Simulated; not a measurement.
## Single-point calculation, with input and output: C₂H₄BS (charge +1)

The run: single-point calculation of C₂H₄BS, charge +1. Method and program: RHF-CCSD(T), frozen core/def2-TZVPP.

The geometry comes from this level: PBE0-D4/def2-TZVP.

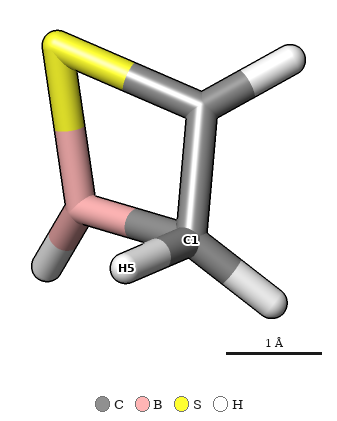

Fig. 1: The structure as given in the input (stick view, seen at a tilt; atoms are numbered from 1 in the order of the input). Bond lengths as drawn: B–C 1.65 Å, B–H 1.18 Å, B–S 1.79 Å, C–C 1.41 Å, C–H 1.09 to 1.10 Å and C–S 1.71 Å.

**Input file**
```yaml
crystal:
  periodic: [false, false, false]
  atoms:
    - {symbol: C, position_ang: [-0.143600, 0.752636, 0.061163]}
    - {symbol: B, position_ang: [-1.350122, -0.367357, 0.027231]}
    - {symbol: C, position_ang: [0.504488, -0.495400, 0.205339]}
    - {symbol: S, position_ang: [-0.367976, -1.710666, -0.624546]}
    - {symbol: H, position_ang: [-0.280039, 1.115974, -0.964380]}
    - {symbol: H, position_ang: [-0.012954, 1.532734, 0.804374]}
    - {symbol: H, position_ang: [-2.433377, -0.345609, 0.498790]}
    - {symbol: H, position_ang: [1.199394, -0.754799, 1.004452]}
basis:
  gaussian: {orbitals: def2-TZVPP}
total_charge: 1
correlation: {method: ccsd_t}
```

Run on 2 threads of Arm Neoverse V2, 95 GiB of memory available, shared host.

Command:
```bash
dft run in.yaml --threads 2 --pin off --events-out ev --progress --plain --max-ram 4352MiB
```

**What the program printed**
```
Functional definition: HF
  name "HF"
  cite "Fock, Z. Phys. 61, 126 (1930) doi:10.1007/BF01340294"
  parent pbe
  exchange = exact_x
  correlation = 0
1117 factors; integrals over basis functions are off by at most 1.0e-3 eV
mean field evaluation 1: about -13602.1132 eV, gradient 3.8e1 eV
mean field evaluation 2: about -13602.4130 eV, gradient 3.8e1 eV
mean field evaluation 4: about -13606.1918 eV, gradient 4.1e0 eV
mean field evaluation 8: about -13606.2724 eV, gradient 4.3e-1 eV
mean field evaluation 16: about -13606.2750 eV, gradient 1.8e-6 eV
mean field -13606.27499262 eV, -500.0213833142 hartree, gradient 1.8e-6 eV, S^2 0.000000; 0 other end points of the search recorded, 0 dependent functions left out
8 core orbitals not correlated: weight in the atoms' cores, before any rotation towards them, 1.000 or more for the frozen orbitals, at most 0.000 for the correlated occupied ones
reference -13606.27499262 eV, -500.0213833142 hartree; 10, 10 occupied and 173, 173 virtual orbitals, 1117 factors
second order -15.72323777 eV of doubles, -0.00000000 eV of singles
cycle   1  -16.09169909 eV  change   -3.7e-1 eV  update   1.1e-1
cycle   2  -16.55541680 eV  change   -4.6e-1 eV  update   3.2e-2
cycle   3  -16.66743329 eV  change   -1.1e-1 eV  update   2.1e-2
cycle   4  -16.65472784 eV  change    1.3e-2 eV  update   8.1e-3
cycle   5  -16.65287536 eV  change    1.9e-3 eV  update   4.1e-3
cycle   6  -16.65368462 eV  change   -8.1e-4 eV  update   1.2e-3
cycle   7  -16.65326461 eV  change    4.2e-4 eV  update   5.4e-4
cycle   8  -16.65343976 eV  change   -1.8e-4 eV  update   2.3e-4
cycle   9  -16.65351330 eV  change   -7.4e-5 eV  update   8.8e-5
cycle  10  -16.65345509 eV  change    5.8e-5 eV  update   3.5e-5
cycle  11  -16.65348930 eV  change   -3.4e-5 eV  update   1.5e-5
cycle  12  -16.65348817 eV  change    1.1e-6 eV  update   6.3e-6
```

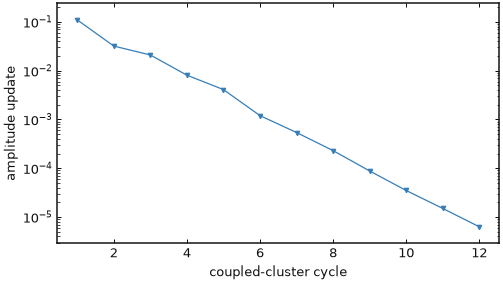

Fig. 2: Convergence of the coupled-cluster equations: amplitude update against the coupled-cluster cycle. The residual falls at every step.

```
perturbative correction -0.88321497 eV, -0.0324575514 hartree
Total energy: -13623.81169576 eV, -500.6658452679 hartree
```

**Results in brief**

- outcome: converged
- total energy: −13623.8117 eV
- mean-field energy: −13606.2750 eV
- CCSD correlation: −16.6535 eV
- (T) correction: −0.8832 eV
- T1 diagnostic: 0.020
- SCF solution under orbital rotations: stable
- wall time: 42 s (CPU time 83 s)
- peak memory: 2 GiB
